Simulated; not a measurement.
Geometry relaxation, with input and output: H2

System: H2.
Method: RKS PBE0-D4/def2-TZVP.

Figures and captions count atoms from 1; the log counts them from 0 in places.

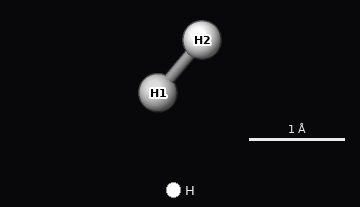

Fig. 1: The starting structure (ball-and-stick view, seen at an oblique angle; atoms are numbered from 1 in the order of the input). Bond lengths as drawn: H–H 0.76 Å.

**Input**
```yaml
crystal:
  periodic: [false, false, false]
  atoms:
    - {symbol: H, position_ang: [0.828337, -0.305083, -1.272535]}
    - {symbol: H, position_ang: [1.106605, -0.162705, -0.581195]}
basis:
  gaussian: {orbitals: def2-TZVP}
hamiltonian: {xc: pbe0, dispersion: d4}
relax: {f_tol: 0.005, max_steps: 200}
```

Run as:
```bash
dft run in.yaml --threads 8 --pin off --events-out ev --progress --plain --max-ram 19148MiB
```

**What the program printed**
```
Functional definition: PBE0
  name "PBE0"
  cite "Adamo & Barone, J. Chem. Phys. 110, 6158 (1999) doi:10.1063/1.478522"
  cite "Perdew, Burke & Ernzerhof, Phys. Rev. Lett. 77, 3865 (1996) doi:10.1103/PhysRevLett.77.3865"
  parent pbe
  parameter a = 0.25
  parameter kappa = 0.804
  parameter beta = 0.06672455060314922
  exchange = (1 - a)*pbe_x(kappa = kappa, mu = beta*pi^2/3) + a*exact_x
  correlation = pbe_c(beta = beta)
88 factors; their error is unknown
mean field evaluation 1: about -31.7051 eV, gradient 4.9e0 eV
mean field evaluation 2: about -31.7859 eV, gradient 7.1e-1 eV
mean field evaluation 4: about -31.7858 eV, gradient 5.7e-2 eV
mean field evaluation 8: about -31.7859 eV, gradient 1.6e-5 eV
mean field -31.78585424 eV, -1.1681085983 hartree, gradient 1.6e-5 eV, S^2 0.000000; 0 other end points of the search recorded, 0 dependent functions left out
the calculation of the forces begins
reference -31.78587019 eV, -1.1681091843 hartree; 1, 1 occupied and 11, 11 virtual orbitals, 88 factors
relax step   1: F+E_penalty+E_count = -31.78746617 eV  Δ(F+E_penalty+E_count) = +0.000e0 eV  max|allowed force component| = 3.986e-1 eV/Å  Δτ_max = 0.0000 Å  (15 SCF iters, accepted)
these checks for a lower state are left out or cut short: starts, cluster_reference, orbital_swaps, neighbouring_geometries, increment
88 factors; their error is unknown
mean field evaluation 16: about -31.7887 eV, gradient 8.2e-6 eV
mean field -31.78865276 eV, -1.1682114418 hartree, gradient 8.2e-6 eV, S^2 0.000000; 0 other end points of the search recorded, 0 dependent functions left out
the calculation of the forces begins
reference -31.78866862 eV, -1.1682120248 hartree; 1, 1 occupied and 11, 11 virtual orbitals, 88 factors
relax step   2: F+E_penalty+E_count = -31.79025930 eV  Δ(F+E_penalty+E_count) = -2.793e-3 eV  max|allowed force component| = 4.080e-4 eV/Å  Δτ_max = 0.0063 Å  (18 SCF iters, accepted)
88 factors; their error is unknown
mean field -31.78865276 eV, -1.1682114418 hartree, gradient 8.2e-6 eV, S^2 0.000000; 1 other end points of the search recorded, 0 dependent functions left out
the calculation of the forces begins
reference -31.78866862 eV, -1.1682120248 hartree; 1, 1 occupied and 11, 11 virtual orbitals, 88 factors
Total energy: -31.79027516 eV, -1.1682710638 hartree
Atom 0 at     0.830650    -0.303899    -1.266787 Å, force    -0.000164    -0.000084    -0.000408 eV/Å
Atom 1 at     1.104292    -0.163889    -0.586943 Å, force     0.000164     0.000084     0.000408 eV/Å
Dipole moment:     0.000000     0.000000     0.000000 e Å
```

**Trajectory as extended XYZ (Å, eV, eV/Å), 2 frames, from step=1 to step=2**
```
2
Properties=species:S:1:pos:R:3:forces:R:3 step=1 energy=-31.78747
H     0.8283   -0.3051   -1.2725    0.1604   0.0821   0.3986
H     1.1066   -0.1627   -0.5812   -0.1604  -0.0821  -0.3986
2
Properties=species:S:1:pos:R:3:forces:R:3 step=2 energy=-31.79026
H     0.8306   -0.3039   -1.2668   -0.0002  -0.0001  -0.0004
H     1.1043   -0.1639   -0.5869    0.0002   0.0001   0.0004
```

**Results in brief**

```tsv
quantity	value
outcome	converged
total energy	−31.7903 eV
mean-field energy	−31.7887 eV
dispersion energy	−0.0016 eV
SCF solution under orbital rotations	stable
largest force (length of the vector) at the end	under 0.001 eV/Å
dipole moment	0.00 D
hardware	8 threads of Intel Xeon, 31 GiB of memory available, shared host
peak memory	0.45 GiB
```

Cost: the PBE0-D4/def2-TZVP relaxation behind this (2 atoms in its input) took 0.1 s of wall time on 8 threads of Intel Xeon Platinum 8488C. The machine was shared with other jobs. The program was a development build.
